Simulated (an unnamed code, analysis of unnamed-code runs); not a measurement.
# The vacancy V_O (F centre) in Li2O (Fm-3m) at charge +1, part 2 of 2

One charge state (+1) of a vacancy in Li2O (Fm-3m), run in a cell of 96 host atoms with 1 O taken out.

unnamed code; plane-wave PAW DFT, PBEsol; relaxation and single points of a defect supercell at fixed charge in a uniform background.

So far: Set-up; Geometry, PBEsol.

**3. Single point on the relaxed structure**

Level of this step: plane-wave PAW DFT, PBEsol; single point of a charged defect supercell on the structure relaxed with PBEsol (unnamed code).

This run also reports how far each state near the gap is spread, and the spin density at the nuclei.

The input, qp1_M1.point/input.yaml:

```yaml
crystal:
  checkpoint: "../qp1_M1.relax_smeared.run"
  host: checkpoint
total_charge: 1
basis:
  ecutwfc: 420
  xc_grid: 2
hamiltonian:
  xc: pbesol
kpoints:
  mp_grid: { grid: [1, 1, 1] }
magnetization:
  spin_polarized: true
  initial_magnetization: 1
  spin_locking: { lock_magnetization: hard }
scf:
  occupations: { method: fermi_dirac, width: 0.01 }
  max_iter: 100
output:
  forces: true
  eigenvalues: true
  charged_corrections:
    epsilon: 2.93
    static_epsilon: 6.74
    defect_position: [0.5, 0.5, 0.5]
  eigenstates: { localisation: true }
  populations: true
  efg: {}
  band_densities: [{ bands: [v1, v1] }, { bands: [c1, c1] }]
  write_density: true
  write_potential: true
  volumetric_format: npy
  elf: true
checkpoint:
  read: "../qp1_M1.relax_smeared.run"
  write: "../qp1_M1.point.run"
  compress: false
  write_wavefunctions: false
  write_every: 100000
```

Started as:

```console
$ dft run input.yaml --threads 4 --pin off --max-ram 7536MiB --backend cpu --events-out ev --progress --plain --runs-dir out
```

Numbers of over 12 decimals in the logs are rounded to 6 here.

Output:

```text
[...]
crystal.checkpoint: the structure is that of <dir>, a `relax` run, at its step 4: its result, under pbesol at a charge of 1 e; 95 atoms read, 0 with a starting moment; crystal.structure_sha256 for this input is
[...]
Crystal: 95 atoms, lattice volume = 768.519 Å³
Basis set: ecut = 420 eV, 15155 PW (Γ), exchange–correlation on 128×128×128 points (8 copies of the dense FFT grid, shifted against one another)
Bands: 284, of which v1, the nominal top of the filled ones, is band 189 counted from 1 (188 counted from 0)
Symmetry: 1 space group operations
[...]
k-points: 1
[...]
Stability of the state it starts from, as read at its close in the collinear treatment: not read negative (Ritz values of 1 − χ₀K, real part plus size of imaginary part, from 1.1 to 1.5, by its mixing steps under no symmetry); [...]
Starting moments: Σ|m| = 1 μB on 95 of 95 sites; this step starts from the density that it was given
[...]
SCF iter   1: F=—  HF=-30476.757794 eV  |F-HF|=—  |Δ(HF+E_count)|=         —  Δρ=1.16e-6 (↑1.10e-6 ↓1.16e-6)  dr2=2.75e-8  dr2_m=2.09e-10  M=1.000 μB ∫|m|=1.023 μB  β_m=0.30  ethr=2.30e-11  ⟨swp⟩=4.0  Hψ=1324  notcnv=0
[...]
SCF iter   2: F=-30476.757794 eV  HF=-30476.757794 eV  |F-HF|=3.71e-9  |Δ(HF+E_count)|=  3.64e-11  Δρ=6.22e-7 (↑5.64e-7 ↓6.22e-7)  dr2=7.41e-9  dr2_m=1.23e-10  M=1.000 μB ∫|m|=1.023 μB  ethr=7.29e-12  ⟨swp⟩=5.5  Hψ=1952  notcnv=0
SCF 1 converged in 2 iterations: F = -30476.757794 eV  dr2 = 7.41e-9
[...]
SCF converged after 2 iterations
[...]
Magnetization: 1.0000 μB (189.0000 up, 188.0000 down)
Absolute magnetization: 1.0235 μB (∫|ρ↑−ρ↓|, with the PAW one-centre terms)
[...]
Per-site moments (μB) at R_I (Å): [(0.000296516, 0.817155), (0.000296628, 0.817116), (0.000296424, 0.817132), [... 92 left out ...]
Free energy (F): -30476.757794 eV
[...]
Internal energy: -30476.757794 eV  (E = F + TS)
E sigma→0 (E₀):  -30476.757794 eV
Fermi energy:    5.304160 (↑ 6.224465, ↓ 4.446716) eV
[...]
--- Forces (eV/Å), atoms counted from 1 ---
  atom   1  Li    -0.00021412    -0.00011765     0.00008104
  atom   2  Li    -0.00018543    -0.00022563    -0.00023578
  [... 1 atom left out ...]
  atom   4  Li     0.00072554     0.00030491     0.00055948
  [... 15 atoms left out ...]
  atom  20  Li     0.00040847     0.00024457    -0.00030294
  [... 10 atoms left out ...]
  atom  31  Li     0.00077505    -0.00087626     0.00080610
  [... 7 atoms left out ...]
  atom  39  Li     0.00035379    -0.00044962    -0.00005386
  [... 7 atoms left out ...]
  atom  47  O      0.00008387     0.00007822    -0.00016159
  atom  48  O      0.00012918    -0.00011198     0.00016560
  [... 5 atoms left out ...]
  atom  54  Li    -0.00065321     0.00055346     0.00070539
  [... 7 atoms left out ...]
  atom  62  Li    -0.00068799     0.00067171    -0.00087365
  [... 10 atoms left out ...]
  atom  73  Li    -0.00020936    -0.00053689    -0.00007198
  [... 15 atoms left out ...]
  atom  89  Li    -0.00042039    -0.00040292    -0.00068506
  [... 6 atoms left out ...]
  max |Σ_I F_I| component: 1.57e-5 eV/Å
--- PAW observables at the nuclei: V_zz in 10²¹ V/m², potentials from the cell's mean, atoms counted from 1 ---
  [... 6 lines on atoms farther from the defect left out ...]
  atom   4  Li V_zz =    +0.328223   η = 0.0005   by run symmetry: allowed
            electrostatic potential = -166.475400 V   contact ρ = 93.242110 e/Å³   contact ρ_s (e/Å³): all electrons +0.074110, valence +0.072307
  [... 30 lines on atoms farther from the defect left out ...]
  atom  20  Li V_zz =    +0.328126   η = 0.0002   by run symmetry: allowed
[...]
atom  31  Li V_zz =    +0.328382   η = 0.0003   by run symmetry: allowed
[...]
atom  39  Li V_zz =    +0.328088   η = 0.0008   by run symmetry: allowed
[...]
atom  47  O  V_zz =    +0.210066   η = 0.5795   by run symmetry: allowed
[...]
atom  48  O  V_zz =    +0.208428   η = 0.5778   by run symmetry: allowed
[...]
atom  54  Li V_zz =    +0.328312   η = 0.0003   by run symmetry: allowed
[...]
atom  62  Li V_zz =    +0.328348   η = 0.0004   by run symmetry: allowed
[...]
atom  73  Li V_zz =    +0.328060   η = 0.0005   by run symmetry: allowed
[...]
atom  89  Li V_zz =    +0.328256   η = 0.0009   by run symmetry: allowed
[...]
--- Charged-cell corrections in eV (Makov–Payne, q = +1.000 e, ε = 2.930 of the electrons, 6.740 with the ions) ---
[...]
E_corr1          = +0.761157  (monopole, q²α_M/2εL)
  F Makov-Payne    = n/a  (the rows are of the electrons' constant alone; dft place-levels tells what screens the charge)
[...]
--- Band table (eV) ---
[...]
--- Löwdin populations: 95 sites ---
  site symbol       q [e]    m [muB]
     0     Li      2.2745     0.0002
     1     Li      2.2745     0.0002
  [... 1 atom left out ...]
     3     Li      2.3145     0.0704
  [... 15 atoms left out ...]
    19     Li      2.3145     0.0705
  [... 10 atoms left out ...]
    30     Li      2.3144     0.0703
  [... 7 atoms left out ...]
    38     Li      2.3145     0.0705
  [... 7 atoms left out ...]
    46      O      7.2736     0.0123
    47      O      7.2736     0.0123
  [... 5 atoms left out ...]
    53     Li      2.3144     0.0704
  [... 7 atoms left out ...]
    61     Li      2.3144     0.0704
  [... 10 atoms left out ...]
    72     Li      2.3146     0.0705
  [... 15 atoms left out ...]
    88     Li      2.3144     0.0704
  [... 6 atoms left out ...]
  spilling = 0.015070 (of n_electrons = 377.000000)
--- Band densities, each state counted as filled ---
  window                                       electrons  max residual (eV)  cut levels
  bands: [v1, v1]                    1.000000 + 1.000000             1.4e-4           0
  bands: [c1, c1]                    1.000000 + 1.000000             8.9e-6           2
```

Run time: 17 s. Hardware: 4 threads of Intel Xeon Platinum 8488C (Sapphire Rapids), shared host; peak memory 1.4 GiB; 63 s of CPU time.

States next to the filling edge at the first k-point, on the run's own zero (eigenstates.tsv). The participation number counts the atoms that a state is spread over, of 95; bands count from 0.

```
spin  band  energy (eV)  occupation  participation  largest share on  share
down   182        2.520        1.00           13.7                O9   0.20
down   183        2.520        1.00           12.6                O9   0.20
down   184        2.520        1.00           13.7                O9   0.20
down   185        2.884        1.00           37.3               O57   0.04
down   186        2.885        1.00           37.4               O33   0.04
down   187        2.885        1.00           37.3               O23   0.04
down   188        5.998        0.00           14.9               Li4   0.09
down   189        7.889        0.00           85.8               Li6   0.01
down   190        7.889        0.00           85.8               Li8   0.01
down   191        7.907        0.00           84.0               Li4   0.02
down   192        8.564        0.00           73.4                O9   0.02
  up   183        2.520        1.00           12.6                O9   0.20
  up   184        2.520        1.00           13.7                O9   0.20
  up   185        2.880        1.00           37.1               O57   0.04
  up   186        2.880        1.00           37.3               O33   0.04
  up   187        2.880        1.00           37.1               O23   0.04
  up   188        4.610        1.00           14.3               Li4   0.09
  up   189        7.846        0.00           86.2               Li6   0.01
  up   190        7.846        0.00           86.2               Li8   0.01
  up   191        7.867        0.00           84.9               Li4   0.02
  up   192        8.431        0.00           23.2              Li31   0.11
  up   193        8.432        0.00           24.0               Li4   0.09
```

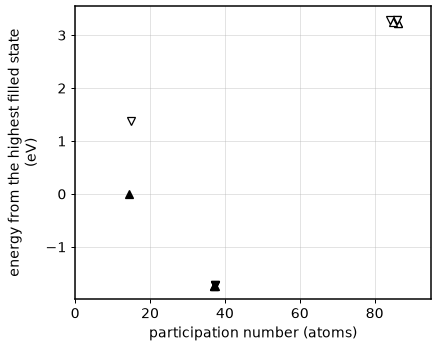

States next to the filling edge at the first k-point: energy against spread. Filled marks are occupied, open marks empty; triangles up and down are the spins.

Under PBEsol at the zone centre alone, the highest filled state is spin up, spread over 14 of 95 atoms, and the lowest empty one, 1.39 eV above it, is spin down, spread over 15 of 95 atoms.

Valence electrons by atom (Löwdin), nearest atoms first, with the excess over far atoms of the same element, which can also hold differences between inequivalent host sites (the log counts sites from 0):

```
atom  distance from the centre (Å)  electrons  excess
Li39                          2.15      2.315   0.040
Li31                          2.15      2.314   0.040
Li20                          2.16      2.314   0.040
 Li4                          2.16      2.314   0.040
Li73                          2.16      2.315   0.040
Li89                          2.16      2.314   0.040
Li62                          2.16      2.314   0.040
Li54                          2.16      2.314   0.040
```

The atoms' spheres hold 0.19 of the 1 μB, none over 0.02 μB.

Contact couplings A = (2/3) μ0 ge μB gN μN ρs / (2S h), for each element's most abundant magnetic isotope:

```
atom  isotope  distance from the centre (Å)  contact spin density (e/Å³)  A (MHz)
Li73      7Li                          2.16                       0.0742     19.1
Li39      7Li                          2.15                       0.0742     19.1
Li20      7Li                          2.16                       0.0742     19.1
 Li4      7Li                          2.16                       0.0741     19.1
Li89      7Li                          2.16                       0.0741     19.1
Li54      7Li                          2.16                       0.0741     19.1
Li62      7Li                          2.16                       0.0740     19.1
Li31      7Li                          2.15                       0.0740     19.1
 O35      17O                          3.22                       0.0492     -4.4
 O47      17O                          3.22                       0.0492     -4.4
```

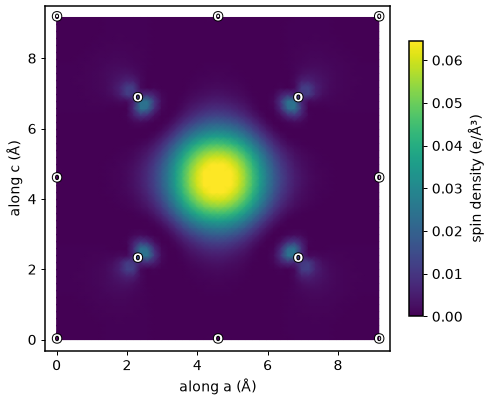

Spin density in the ac plane at fractional y = 0.500, through the centre, with atoms of O within 0.45 Å of it.

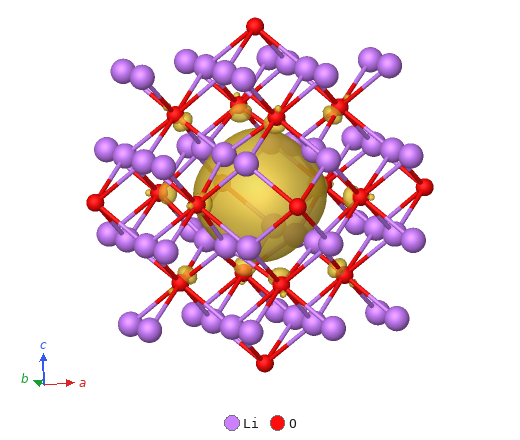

Surface of spin density = 0.012 e/Å³, which holds about 70 % of the integral of its size. Atoms within 5.5 Å of the centre are drawn.

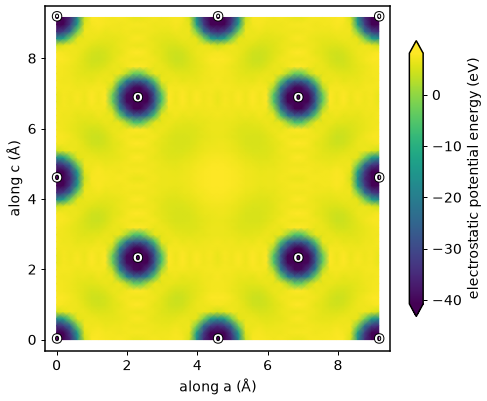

Electrostatic potential energy in the ac plane at fractional y = 0.500, through the centre, with atoms of O within 0.45 Å of it. With pseudopotentials it is smooth inside the atoms' cores, unlike the true potential.

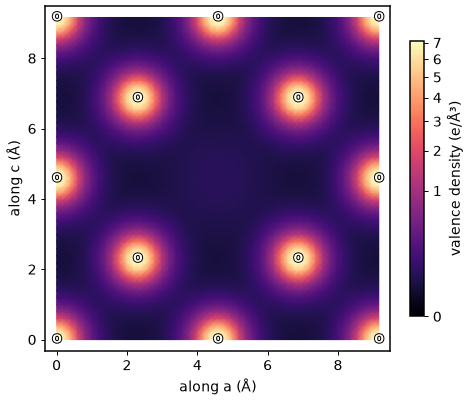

Valence density in the ac plane at fractional y = 0.500, through the centre, with atoms of O within 0.45 Å of it. It is the smooth field of the valence electrons, not physical close to the nuclei. The colour scale is stretched toward low values.

From the caveats of place-levels on the PBEsol run of this state at the zone centre alone, each cut to its opening words:

- charge +1 (1 μB): its only k-point is the zone centre, where a defect's energies can be off by tenths of an eV or more

**4. Summary of results**

```yaml
charge: +1
total_moment: 1.00 μB, locked in the input
energy_gained_in_the_first_finished_relaxation_of_this_state_as_set_up: 1.61 eV, from the randomly displaced start
largest_displacement_from_the_ideal_sites: 0.17 Å
atoms_nearest_to_the_centre: Li 2.15, Li 2.15, Li 2.16, Li 2.16, Li 2.16, Li 2.16, Li 2.16, Li 2.16 Å
highest_filled_state_at_the_first_k_point: spin up, spread over 14 of 95 atoms
lowest_empty_state_at_the_first_k_point: 1.39 eV above it, spin down, spread over 15 of 95 atoms
largest_contact_hyperfine_coupling: 19.1 MHz (7Li, Li73)
```

What this shows: At charge +1 the cell relaxes by 1.61 eV from its start (a figure that depends in part on that start) in its first finished relaxation; after the last one (PBEsol) atoms stand up to 0.17 Å from the ideal sites; at the first k-point the highest filled state is spread over 14 of 95 atoms and the lowest empty one lies 1.39 eV above it. place-levels (PBEsol) holds charge +1 at 1 μB. The energy fell by 1.615 eV from the randomly displaced start; against the sites as typed, Li31 ends farthest off, by 0.17 Å, once the mean shift is taken out. Against a neutral run at the same places, place-levels reads the difference in charge as narrow (1.18 Å where it is widest against the cell, wide from 1.59 Å); the carrier so read can be that of either run. What this leaves open: sampling at the zone centre alone can move energies of charged and open-shell states by tenths of an eV or more in cells of this size; PBEsol makes the gap too small and tends to spread out bound carriers.

[Logs are printed without paths, hosts, clocks, repeated set-up lines and the standing remarks that a program may print on its own settings, such as how far it seeks lower states.]

[Hosts, paths, dates, database ids (printed as entryN), source tags and the programs' standing remarks are cut or masked in the printed files.]

[A defect's name tells the site on which it was built; relaxed atoms can leave that site.]

[For some hosts the program warned that the k-mesh of the response run may be too coarse for force constants and the static dielectric constant; such warnings are not shown here.]
